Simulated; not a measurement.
# Bands of YMn₂Si₂ along high-symmetry lines by spin

YMn₂Si₂, tetragonal, space group I4/mmm (No. 139), a = 3.924 Å and c = 10.457 Å. Calculated with the r²SCAN functional (a plane-wave cutoff of 500 eV and 14 × 14 × 14 k-points). The cell of 5 atoms carries a moment of 4.23 μB. Zero is the Fermi level, the same for both spins.

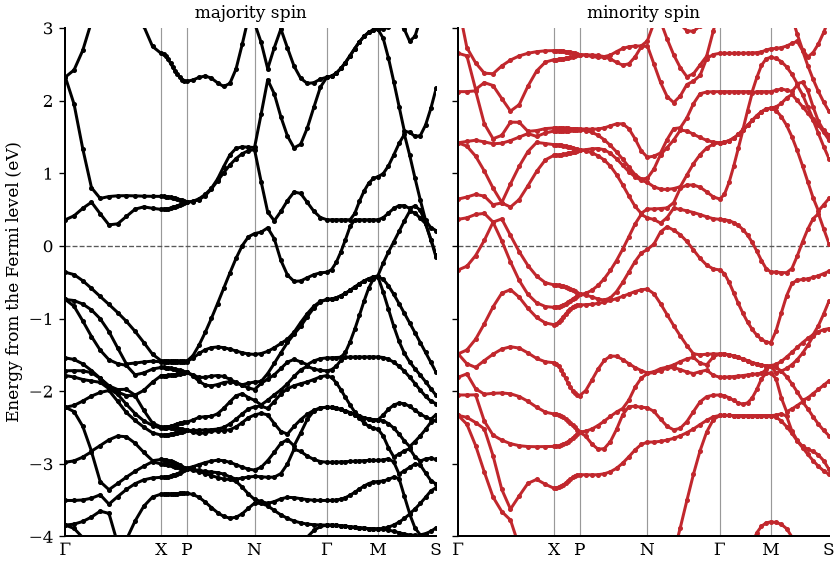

Two majority bands cross the Fermi level. Two minority bands cross the Fermi level. The bands are those of this one magnetic state; whether another order of the moments lies lower isn't tested here.

Measured cost: 87 s on 4 threads of Intel Xeon Platinum 8488C (Sapphire Rapids), shared host (SCF, bands and DOS, r2SCAN, spin-polarised, YMn2Si2, 5 atoms, k-mesh 14×14×14, cutoff 500 eV, dense mesh 20×20×20).
